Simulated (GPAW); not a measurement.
# Bands of BaO₂ along high-symmetry lines

BaO₂ in the orthorhombic space group Cmmm, with a = 3.875 Å, b = 7.921 Å and c = 3.664 Å. The bands below were computed with LDA in GPAW (a plane-wave cutoff of 600 eV). Dots are the computed points. Zero is the top of the valence band.

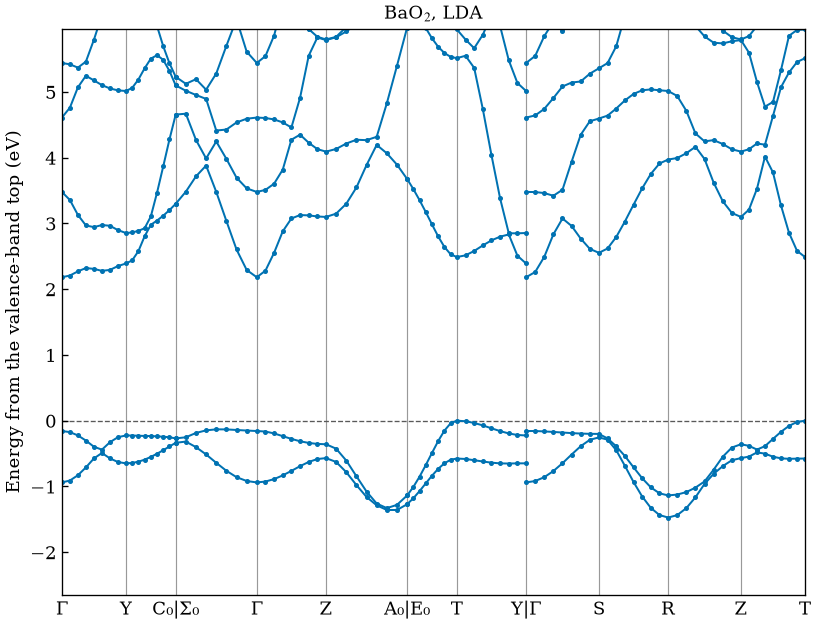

Along this path the valence-band top lies at T and the conduction-band bottom at Γ. That makes an indirect gap of 2.18 eV. Vertical transitions start at 2.34 eV, at Γ. The uppermost set of filled bands, two in number, spans 1.5 eV on these lines. Gaps from LDA tend to fall short of measured ones, often by a third or more. Spin–orbit coupling isn't included. Whether BaO₂ takes this structure at room conditions isn't tested here.

| point | highest filled (eV) | lowest empty (eV) | difference (eV) |
| --- | --- | --- | --- |
| Γ | −0.16 | 2.18 | 2.34 |
| Y | −0.22 | 2.39 | 2.62 |
| C₀ | −0.27 | 3.30 | 3.57 |
| Σ₀ | −0.27 | 3.30 | 3.57 |
| Z | −0.36 | 3.10 | 3.46 |
| A₀ | −1.14 | 3.68 | 4.81 |
| E₀ | −1.14 | 3.68 | 4.81 |
| T | 0.00 | 2.49 | 2.49 |
| S | −0.20 | 2.55 | 2.75 |

Measured cost of this study's runs, whether or not they are used above (GPAW, LDA, BaO2, 3 atoms, cutoff 600 eV), all on 4 MPI ranks of Arm Neoverse V1, shared host:

| run | k-mesh | wall time |
| --- | --- | --- |
| SCF | 8×8×6 | 20 s |
| bands | – | 16 s |

Each time is that of one step. Some steps read the files of earlier runs, which need not all be listed here.
